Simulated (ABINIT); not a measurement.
Phonon calculation of TiRh (part 1 of 2)

System: TiRh (Pm-3m, 2 atoms in the cell).
Method: Kohn-Sham DFT of a periodic cell, PBEsol, PseudoDojo NC SR PBEsol v0.4.1 standard, no spin polarisation (ABINIT 10.8.3).

The structure derives from a Materials Project entry.

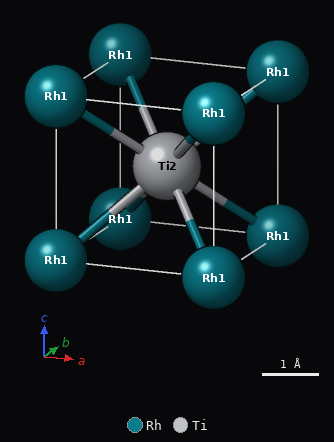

**Figure 1.** The input geometry (ball-and-stick view of the cell of the calculation, seen slightly off an axis; atoms are numbered from 1 in the order of the input). An atom can appear more than once, as a periodic image.

**The input**
```
# Datasets
ndtset 2

# Pseudopotentials
pp_dirpath "./"
pseudos "Rh.upf, Ti.upf"

# Structure
acell 3*1.0 Angstrom
rprim
     3.0696941500     0.0000000000     0.0000000000
     0.0000000000     3.0696941500     0.0000000000
     0.0000000000     0.0000000000     3.0696941500
ntypat 2
znucl 45 22
natom 2
typat 1 2
chkprim 0
chksymtnons 0
tolsym 1.0e-6
xred
            0.0            0.0            0.0
            1/2            1/2            1/2

# Plane-wave basis
ecut 44.0
ecutsm 0.5

# k points
ngkpt 12 12 12
nshiftk 1
shiftk 0.0 0.0 0.0

# Exchange and correlation
ixc -116133

# Bands and occupations
nband 23
occopt 6
tsmear 0.136 eV

# SCF cycle
nstep 80

# Output
prteig 0
prtebands 0
prtwf 0
prtden 0
prtpot 0

# Dataset 1: ground state
kptopt1 1
tolvrs1 1.0e-15
prtwf1 1
tolwfr1 1.0e-14
nbdbuf1 4
nline1 6

# Dataset 2: response at q = 0 to atomic displacements
rfphon2 1
rfatpol2 1 2
rfdir2 1 1 1
getwfk2 1
kptopt2 2
nqpt2 1
qpt2 0.0 0.0 0.0
tolvrs2 1.0e-8
```

**File mrgddb.in**
```
merged_DDB
TiRh
2
runo_DS1_DDB
runo_DS2_DDB
```

**File anaddb.abi**
```
ddb_filepath "merged_DDB"
output_file "anaddb.abo"
outdata_prefix "ana"
asr 2
chneut 0
dipdip 0
dieflag 0
enunit 0
eivec 1
nph1l 1
qph1l 0.0 0.0 0.0 1.0
```

Hardware: 4 threads of Arm Neoverse V1, 24 GiB of memory available, shared host.

Run as:
```bash
mpirun --bind-to none -np 4 abinit run.abi > log 2>&1
mrgddb < mrgddb.in > mrgddb.log 2>&1
anaddb anaddb.abi > anaddb.log 2>&1
```

**Output**
```
.Version 10.8.3 of ABINIT
 DATASET    1 : space group Pm -3 m (#221); Bravais cP (primitive cubic)
================================================================================
 Values of the parameters that define the memory need for DATASET  1.
     intxc =       0    ionmov =       0      iscf =       7    lmnmax =       6
     lnmax =       6     mgfft =      36  mpssoang =       3    mqgrid =    3001
     natom =       2  nloc_mem =       1    nspden =       1   nspinor =       1
    nsppol =       1      nsym =      48    n1xccc =    2501    ntypat =       2
    occopt =       6   xclevel =       2
       mpw =        2746          nfft =       46656          nkpt =          84
================================================================================
================================================================================

 DATASET    2 : space group Pm -3 m (#221); Bravais cP (primitive cubic)
================================================================================
 Values of the parameters that define the memory need for DATASET  2 (RF).
     intxc =       0      iscf =       7    lmnmax =       6     lnmax =       6
     mgfft =      36  mpssoang =       3    mqgrid =    3001     natom =       2
  nloc_mem =       1    nspden =       1   nspinor =       1    nsppol =       1
      nsym =      48    n1xccc =    2501    ntypat =       2    occopt =       6
   xclevel =       2
      nfft =       46656          nkpt =         868
================================================================================
================================================================================

--------------------------------------------------------------------------------
------------- Echo of variables that govern the present computation ------------
--------------------------------------------------------------------------------
 -outvars: echo values of preprocessed input variables --------
            acell      1.8897261259E+00  1.8897261259E+00  1.8897261259E+00 Bohr
              amu      1.02905500E+02  4.78800000E+01
          chkprim           0
      chksymtnons           0
             ecut      4.40000000E+01 Hartree
           ecutsm      5.00000000E-01 Hartree
           getwfk1          0
           getwfk2          1
                       outvar_i_n : Printing only first  50 k-points.
              ixc     -116133
           jdtset        1    2
                       outvar_i_n : Printing only first  50 k-points.
           kptopt1          1
           kptopt2          2
         kptrlatt       12    0    0      0   12    0      0    0   12
          kptrlen      6.96105748E+01
            natom           2
            nband1         23
            nband2         23
           nbdbuf1          4
           nbdbuf2          2
           ndtset           2
            ngfft          36      36      36
             nkpt1         84
             nkpt2        868
            nline1          6
            nline2          4
             nqpt1          0
             nqpt2          1
            nstep          80
             nsym          48
           ntypat           2
                       prtocc : prtvol=0, do not print more k-points.
                       prtocc : prtvol=0, do not print more k-points.
           occopt           6
        optdriver1          0
        optdriver2          1
           prtden           0
        prtebands           0
           prteig           0
            prtwf1          1
            prtwf2          0
           rfphon1          0
           rfphon2          1
            rprim      3.0696941500E+00  0.0000000000E+00  0.0000000000E+00
                       0.0000000000E+00  3.0696941500E+00  0.0000000000E+00
                       0.0000000000E+00  0.0000000000E+00  3.0696941500E+00
          spgroup         221
           tolsym      1.00000000E-06
           tolvrs1     1.00000000E-15
           tolvrs2     1.00000000E-08
           tolwfr1     1.00000000E-14
           tolwfr2     0.00000000E+00
           tsmear      4.99790782E-03 Hartree
            typat      1  2
                       outvars : Printing only first  50 k-points.
           xangst      0.0000000000E+00  0.0000000000E+00  0.0000000000E+00
                       1.5348470750E+00  1.5348470750E+00  1.5348470750E+00
            xcart      0.0000000000E+00  0.0000000000E+00  0.0000000000E+00
                       2.9004406169E+00  2.9004406169E+00  2.9004406169E+00
             xred      0.0000000000E+00  0.0000000000E+00  0.0000000000E+00
                       5.0000000000E-01  5.0000000000E-01  5.0000000000E-01
            znucl       45.00000   22.00000

================================================================================

 chkinp: Checking input parameters for consistency, jdtset=   1.

 chkinp: Checking input parameters for consistency, jdtset=   2.

================================================================================
== DATASET  1 ==================================================================

--- !DatasetInfo
iteration_state: {dtset: 1, }
dimensions: {natom: 2, nkpt: 84, mband: 23, nsppol: 1, nspinor: 1, nspden: 1, mpw: 2746, }
cutoff_energies: {ecut:  44.0, pawecutdg:  -1.0, }
electrons: {nelect:   2.90000000E+01, charge:   0.00000000E+00, occopt:   6.00000000E+00, tsmear:   4.99790782E-03, }
meta: {optdriver: 0, ionmov: 0, optcell: 0, iscf: 7, paral_kgb: 0, }
...

 Real(R)+Recip(G) space primitive vectors, cartesian coordinates (Bohr,Bohr^-1):
 R(1)=  5.8008812  0.0000000  0.0000000  G(1)=  0.1723876  0.0000000  0.0000000
 R(2)=  0.0000000  5.8008812  0.0000000  G(2)=  0.0000000  0.1723876  0.0000000
 R(3)=  0.0000000  0.0000000  5.8008812  G(3)=  0.0000000  0.0000000  0.1723876
 Unit cell volume ucvol=  1.9520095E+02 bohr^3
 Angles (23,13,12)=  9.00000000E+01  9.00000000E+01  9.00000000E+01 degrees

 getcut: wavevector=  0.0000  0.0000  0.0000  ngfft=  36  36  36
         ecut(hartree)=     44.000   => boxcut(ratio)=   2.07834

--- Pseudopotential description ------------------------------------------------
- pspini: atom type   1  psp file is ./Rh.upf
  45.00000  17.00000  180301                  znucl, zion, pspdat
12 -116133 2 -1 1568                          pspcod,pspxc,lmax,lloc,mmax
     nproj     2     2     2

- pspini: atom type   2  psp file is ./Ti.upf
  22.00000  12.00000  180301                  znucl, zion, pspdat
12 -116133 2 -1 1586                          pspcod,pspxc,lmax,lloc,mmax
     nproj     2     2     2

   1.05215541E+03                                ecore*ucvol(ha*bohr**3)
--------------------------------------------------------------------------------

================================================================================

--- !BeginCycle
iteration_state: {dtset: 1, }
solver: {iscf: 7, nstep: 80, nline: 6, wfoptalg: 0, }
tolerances: {tolwfr: 1.00E-14, tolvrs: 1.00E-15, }
...

     iter   Etot(hartree)      deltaE(h)  residm     vres2
 ETOT  1  -176.35073363489    -1.764E+02 7.407E-02 6.834E+02
 ETOT  2  -175.44325542374     9.075E-01 7.058E-05 5.665E+03
 ETOT  3  -176.55854234958    -1.115E+00 6.626E-03 4.017E+01
 ETOT  4  -176.56793518167    -9.393E-03 1.143E-04 1.193E+01
 ETOT  5  -176.57024596152    -2.311E-03 9.257E-06 5.767E-02
 ETOT  6  -176.57025287189    -6.910E-06 2.191E-07 2.252E-02
 ETOT  7  -176.57025704367    -4.172E-06 3.022E-08 1.939E-03
 ETOT  8  -176.57025742650    -3.828E-07 1.759E-09 9.631E-06
 ETOT  9  -176.57025742842    -1.929E-09 9.635E-12 4.119E-10
 ETOT 10  -176.57025742842     5.485E-12 1.422E-13 4.365E-11
 ETOT 11  -176.57025742842    -5.627E-12 3.995E-14 1.864E-12
 ETOT 12  -176.57025742842     2.046E-12 9.985E-15 1.382E-13
 ETOT 13  -176.57025742842    -3.695E-13 9.985E-15 1.082E-15
 ETOT 14  -176.57025742842     5.002E-12 9.981E-15 8.348E-17

 At SCF step   14  max residual=  9.98E-15 < tolwfr=  1.00E-14 AND vres2   =  8.35E-17 < tolvrs=  1.00E-15 =>converged.

 Cartesian components of stress tensor (hartree/bohr^3)
  sigma(1 1)= -1.15432371E-05  sigma(3 2)=  0.00000000E+00
  sigma(2 2)= -1.15432371E-05  sigma(3 1)=  0.00000000E+00
  sigma(3 3)= -1.15432371E-05  sigma(2 1)=  0.00000000E+00

--- !ResultsGS
iteration_state: {dtset: 1, }
comment   : Summary of ground state results
lattice_vectors:
- [  5.8008812,   0.0000000,   0.0000000, ]
- [  0.0000000,   5.8008812,   0.0000000, ]
- [  0.0000000,   0.0000000,   5.8008812, ]
lattice_lengths: [   5.80088,    5.80088,    5.80088, ]
lattice_angles: [ 90.000,  90.000,  90.000, ] # degrees, (23, 13, 12)
lattice_volume:   1.9520095E+02
convergence: {deltae:  5.002E-12, res2:  8.348E-17, residm:  9.981E-15, diffor: null, }
etotal    :  -1.76570257E+02
entropy   :   0.00000000E+00
fermie    :   5.26536463E-01
cartesian_stress_tensor: # hartree/bohr^3
- [ -1.15432371E-05,   0.00000000E+00,   0.00000000E+00, ]
- [  0.00000000E+00,  -1.15432371E-05,   0.00000000E+00, ]
- [  0.00000000E+00,   0.00000000E+00,  -1.15432371E-05, ]
pressure_GPa:   3.3961E-01
xred      :
- [  0.0000E+00,   0.0000E+00,   0.0000E+00, Rh]
- [  5.0000E-01,   5.0000E-01,   5.0000E-01, Ti]
cartesian_forces: # hartree/bohr
- [ -0.00000000E+00,  -0.00000000E+00,  -0.00000000E+00, ]
- [ -0.00000000E+00,  -0.00000000E+00,  -0.00000000E+00, ]
force_length_stats: {min:   0.00000000E+00, max:   0.00000000E+00, mean:   0.00000000E+00, }
...

 Integrated electronic density in atomic spheres:
 ------------------------------------------------
 Atom  Sphere_radius  Integrated_density
    1        2.00000         14.16035004
    2        2.00000          9.51473938
================================================================================

 ----iterations are completed or convergence reached----

 Mean square residual over all n,k,spin=   42.416E-16; max=  99.808E-16
 reduced coordinates (array xred) for    2 atoms
       0.000000000000      0.000000000000      0.000000000000
       0.500000000000      0.500000000000      0.500000000000
 rms dE/dt=  0.0000E+00; max dE/dt=  0.0000E+00; dE/dt below (all hartree)
    1       0.000000000000      0.000000000000      0.000000000000
    2       0.000000000000      0.000000000000      0.000000000000

 cartesian coordinates (angstrom) at end:
    1      0.00000000000000     0.00000000000000     0.00000000000000
    2      1.53484707500000     1.53484707500000     1.53484707500000

 cartesian forces (hartree/bohr) at end:
    1     -0.00000000000000    -0.00000000000000    -0.00000000000000
    2     -0.00000000000000    -0.00000000000000    -0.00000000000000
 frms,max,avg= 0.0000000E+00 0.0000000E+00   0.000E+00  0.000E+00  0.000E+00 h/b

 cartesian forces (eV/Angstrom) at end:
    1     -0.00000000000000    -0.00000000000000    -0.00000000000000
    2     -0.00000000000000    -0.00000000000000    -0.00000000000000
 frms,max,avg= 0.0000000E+00 0.0000000E+00   0.000E+00  0.000E+00  0.000E+00 e/A
 length scales=  1.889726125908  1.889726125908  1.889726125908 bohr
              =  1.000000000000  1.000000000000  1.000000000000 angstroms
 Fermi (or HOMO) energy (hartree) =   0.52654   Average Vxc (hartree)=  -0.49419
 Eigenvalues (hartree) for nkpt=  84  k points:
 kpt#   1, nband= 23, wtk=  0.00058, kpt=  0.0000  0.0000  0.0000 (reduced coord)
  -2.37576   -1.58016   -1.19559   -1.19559   -1.19559   -0.70728   -0.70728   -0.70728
   0.24091    0.32387    0.32387    0.43476    0.43476    0.43476    0.55501    0.55501
   0.62060    0.62060    0.62060    0.84736    0.84736    0.84736    1.14429
      occupation numbers for kpt#   1
   2.00000    2.00000    2.00000    2.00000    2.00000    2.00000    2.00000    2.00000
   2.00000    2.00000    2.00000    2.00000    2.00000    2.00000   -0.00000   -0.00000
   0.00000    0.00000    0.00000    0.00000    0.00000    0.00000    0.00000
 prteigrs : prtvol=0 or 1, do not print more k-points.
```

Timing: the PBEsol phonon run behind this took 3.8 min (wall time) on 4 MPI ranks of Arm Neoverse V1. The machine was shared with other jobs.
